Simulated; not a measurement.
# Mo: vibrational heat capacity

Mo, cubic, space group Im3̄m (No. 229), a = 3.159 Å. The phonons behind the curve were computed with PBE by linear response on a 4 × 4 × 4 mesh of wavevectors (a plane-wave cutoff of 980 eV and 16 × 16 × 16 k-points).

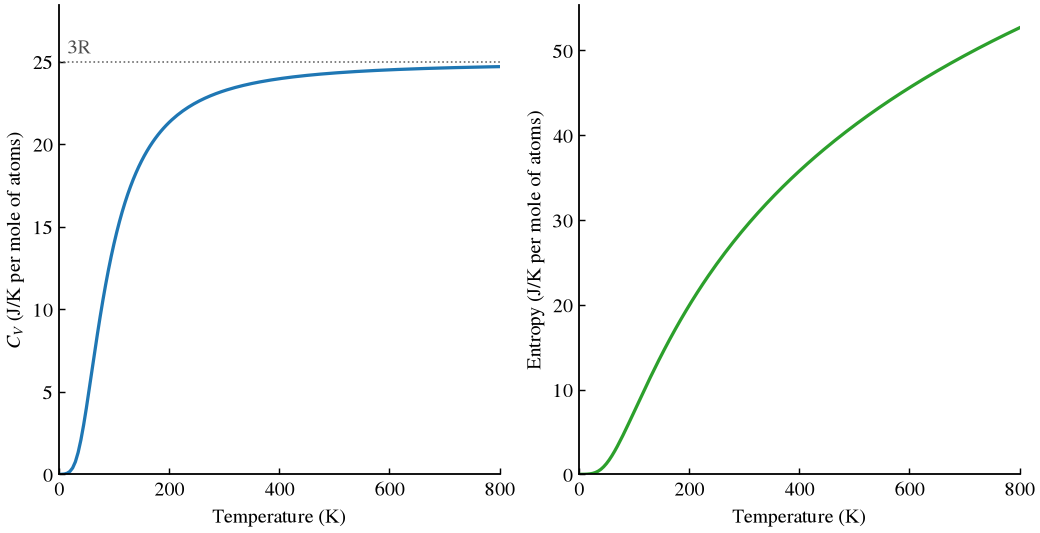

At 300 K the heat capacity is 23.2 J/K per mole of atoms, 93 % of the classical 3R = 24.9. Half of 3R is reached at 91 K and 90 % at 246 K. The highest phonon frequency is 262 cm⁻¹, which corresponds to 376 K: far below that temperature the stiffest modes are hardly excited. The vibrational entropy at 300 K is 29.0 J/K per mole of atoms. The calculation is harmonic and at constant volume, so a measured heat capacity at constant pressure lies somewhat higher at high temperature.

Cost of the run (DFPT phonons and electron-phonon coupling, PBE, Mo, 1 atom, k-mesh 16×16×16, cutoff 979.6 eV, q-mesh 4×4×4): 6.9 min of wall time on 8 threads of Intel Xeon at 2.70GHz, shared host.
